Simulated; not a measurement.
# B2H (quartet): from Hartree-Fock to the top rungs at distance B1–H3 = 1.276 Å, 6-31G, part 2 of 2

Gaussian basis; 6-31G, core rule «outside noble gas», up to 2 orbitals frozen. The steps go on from the part before.

## Step 15: CASSCF and NEVPT2, 7 electrons in 9 orbitals

in.yaml reads:

```yaml
crystal:
  periodic: [false, false, false]
  atoms:
    - {symbol: B, position_ang: [0.000000, 0.000000, 0.081476]}
    - {symbol: B, position_ang: [0.000000, 0.000000, -1.438951]}
    - {symbol: H, position_ang: [0.000000, 0.000000, 1.357476]}
basis:
  gaussian: {orbitals: 6-31G}
magnetization: {spin_polarized: false, initial_magnetization: 3}
correlation: {method: sc_nevpt2, electrons: outside_noble_gas, active_space: {window: {electrons: 7, orbitals: 9}, shells: [{species: B, l: s, shell: 2}, {species: B, l: p, shell: 2}, {species: H, l: s, shell: 1}]}}
```

The run is started by

```bash
> dft run in.yaml --threads 1 --pin off --events-out ev --progress --plain --max-ram 2393MiB
```

The program printed:

```text
Functional definition: HF
  name "HF"
  cite "Fock, Z. Phys. 61, 126 (1930) doi:10.1007/BF01340294"
  parent pbe
  exchange = exact_x
  correlation = 0
440 factors; integrals over basis functions are off by at most 8.6e-8 eV
mean field evaluation 1: about -1352.8338 eV, gradient 9.6e0 eV
mean field evaluation 2: about -1352.8405 eV, gradient 9.6e0 eV
mean field evaluation 4: about -1354.3452 eV, gradient 1.4e0 eV
mean field evaluation 8: about -1354.3775 eV, gradient 9.2e-2 eV
mean field -1354.37754827 eV, -49.7724568688 hartree, gradient 2.5e-6 eV, S^2 3.750000; 0 other end points of the search recorded, 0 dependent functions left out
reference -1354.37754827 eV, -49.7724568688 hartree; 7, 4 occupied and 13, 16 virtual orbitals, 440 factors
state -1356.17598964 eV, -49.8385483702 hartree
state -1356.17598964 eV, -49.8385483702 hartree; corrected -1356.63927259 eV, -49.8555737044 hartree
Total energy: -1356.63927259 eV, -49.8555737044 hartree
Checks for a lower state left out: starts, orbital_swaps
```

It took 2.9 s on 1 thread of Intel Xeon at 2.50GHz, shared host.

From the report: 1,184 determinants; active occupations 1.97, 1.96, 1.00, 0.98, 0.98, 0.03, 0.03, 0.03, 0.01.

## Step 16: Full CI

in.yaml reads:

```yaml
crystal:
  periodic: [false, false, false]
  atoms:
    - {symbol: B, position_ang: [0.000000, 0.000000, 0.081476]}
    - {symbol: B, position_ang: [0.000000, 0.000000, -1.438951]}
    - {symbol: H, position_ang: [0.000000, 0.000000, 1.357476]}
basis:
  gaussian: {orbitals: 6-31G}
magnetization: {spin_polarized: false, initial_magnetization: 3}
correlation: {method: fci, electrons: outside_noble_gas}
```

The command is unchanged.

The program printed:

```text
Functional definition: HF
  name "HF"
  cite "Fock, Z. Phys. 61, 126 (1930) doi:10.1007/BF01340294"
  parent pbe
  exchange = exact_x
  correlation = 0
440 factors; integrals over basis functions are off by at most 8.6e-8 eV
mean field evaluation 1: about -1352.8338 eV, gradient 9.6e0 eV
mean field evaluation 2: about -1352.8405 eV, gradient 9.6e0 eV
mean field evaluation 4: about -1354.3452 eV, gradient 1.4e0 eV
mean field evaluation 8: about -1354.3775 eV, gradient 9.2e-2 eV
mean field -1354.37754827 eV, -49.7724568688 hartree, gradient 2.5e-6 eV, S^2 3.750000; 0 other end points of the search recorded, 0 dependent functions left out
mean field evaluation 16: about -1354.0325 eV, gradient 3.9e0 eV
2 core orbitals not correlated: weight in the atoms' cores, before any rotation towards them, 1.000 or more for the frozen orbitals, at most 0.000 for the correlated occupied ones
reference -1354.37754827 eV, -49.7724568688 hartree; 5, 2 occupied and 13, 16 virtual orbitals, 440 factors
state -1356.83866596 eV, -49.8629012757 hartree
Total energy: -1356.83866596 eV, -49.8629012757 hartree
```

Run time: 5.5 s. Hardware: 1 thread of Intel Xeon at 2.50GHz, shared host.

From the report: 331,072 determinants, symmetry A2.

## Step 17: Natural occupations

Natural occupations of the FCI state about the gap (report; correlated orbitals 1 to 10): 1.961, 1.956, 0.994, 0.978, 0.978, 0.034, 0.032, 0.032, 0.014, 0.006. The count of effectively unpaired electrons, Σ n²(2 − n)², is 3.02; a single determinant of this spin has 3.

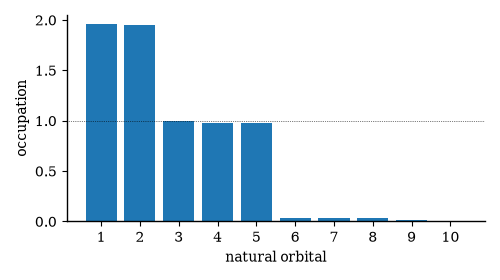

Natural occupations of the FCI state.

## Step 18: Misses and costs

The yardstick is full CI for this spin, exact in this basis with these frozen cores. Rows without a time come out of other runs: HF, MP2 and CCSD of CCSD(T), CCSDT of CCSDT(Q), CASSCF and MRCISD of the multireference runs.

Differences are taken before rounding.

| method | energy from the lowest RHF (kcal/mol) | from FCI (kcal/mol) | time |
| --- | --- | --- | --- |
| RHF | 0.00 | +56.76 |  |
| UHF | -1.00 | +55.76 |  |
| RMP2 | -41.48 | +15.27 |  |
| UMP2 | -41.78 | +14.98 |  |
| CISD | -53.44 | +3.32 | 1.1 s |
| RCCSD | -54.90 | +1.85 |  |
| UCCSD | -54.93 | +1.83 |  |
| RCCSD(T) | -56.19 | +0.56 | 0.7 s |
| UCCSD(T) | -56.21 | +0.55 | 0.67 s |
| BCCD(T) | -56.18 | +0.58 | 0.94 s |
| RCCSDT | -56.63 | +0.13 |  |
| UCCSDT | -56.64 | +0.12 |  |
| CISDTQ | -56.70 | +0.05 | 12 s |
| RCCSDT(Q) | -56.72 | +0.03 | 4.5 s |
| UCCSDT(Q) | -56.73 | +0.02 | 3.4 s |
| RCCSDTQ | -56.75 | +0.01 | 28 s |
| UCCSDTQ | -56.76 | -0.01 | 28 s |
| CASSCF pair | -10.73 | +46.03 |  |
| NEVPT2 pair | -41.74 | +15.02 | 0.46 s |
| MRCISD pair | -53.91 | +2.85 |  |
| MRCISD+Q pair | -56.44 | +0.31 | 1.4 s |
| CASSCF valence | -41.47 | +15.28 |  |
| NEVPT2 valence | -52.16 | +4.60 | 2.9 s |
| MRCISD valence | -56.42 | +0.34 |  |
| MRCISD+Q valence | -56.65 | +0.11 | 5 s |
| FCI | -56.76 | 0 | 5.5 s |

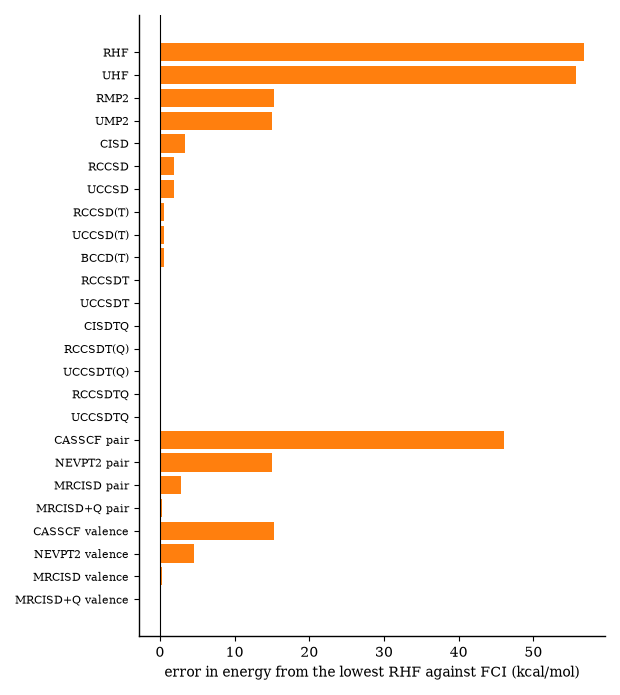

How far each level lands from FCI.

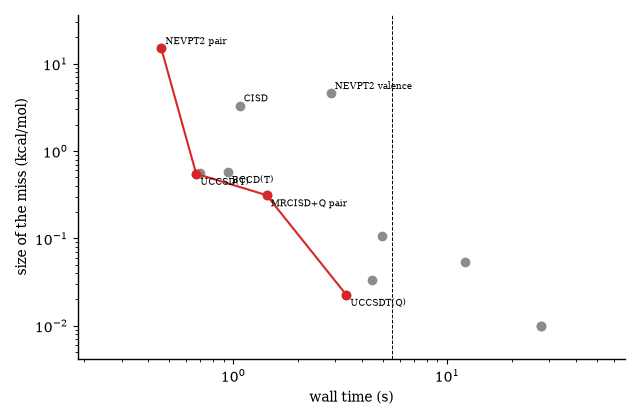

Miss against cost. Red marks the levels that no quicker level drawn beats (of those quicker than the yardstick), and the dashed line is the time of FCI. Only those levels and the largest misses are named. Misses under 0.01 kcal/mol are drawn at that value. Times are from a shared host.

## Step 19: Summary of results

This closing draws on all 2 parts.

| quantity | value |
| --- | --- |
| FCI below the RHF energy | -2.4612 eV |
| RMP2 from FCI | +15.27 kcal/mol |
| UMP2 from FCI | +14.98 kcal/mol |
| RCCSD from FCI | +1.85 kcal/mol |
| RCCSD(T) from FCI | +0.56 kcal/mol |
| UCCSD(T) from FCI | +0.55 kcal/mol |
| RCCSDT(Q) from FCI | +0.03 kcal/mol |
| UCCSDT(Q) from FCI | +0.02 kcal/mol |
| NEVPT2 pair from FCI | +15.02 kcal/mol |
| MRCISD+Q pair from FCI | +0.31 kcal/mol |
| NEVPT2 valence from FCI | +4.60 kcal/mol |
| levels within 1 kcal/mol (43 meV) | RCCSD(T), UCCSD(T), BCCD(T), RCCSDT, UCCSDT, CISDTQ, RCCSDT(Q), UCCSDT(Q), RCCSDTQ, UCCSDTQ, MRCISD+Q pair, MRCISD valence, MRCISD+Q valence |
| T1 diagnostic | 0.022 |
| effectively unpaired electrons | 3.02 |

In words: RCCSD(T) misses by +0.56 kcal/mol, 1.0 % of the correlation energy. One determinant dominates. Of the multireference levels listed MRCISD+Q valence comes nearest in total energy (+0.11 kcal/mol), which doesn't show that its space is the better one. These misses are within one basis, not against nature; the frozen cores of restricted and unrestricted runs differ, which can shift their rows.

For cost: UCCSDT(Q) gets within 0.02 kcal/mol in 3.4 s, where FCI took 5.5 s; the quickest level in the cost chart, NEVPT2 pair, takes 0.46 s and misses by 15.02 kcal/mol.
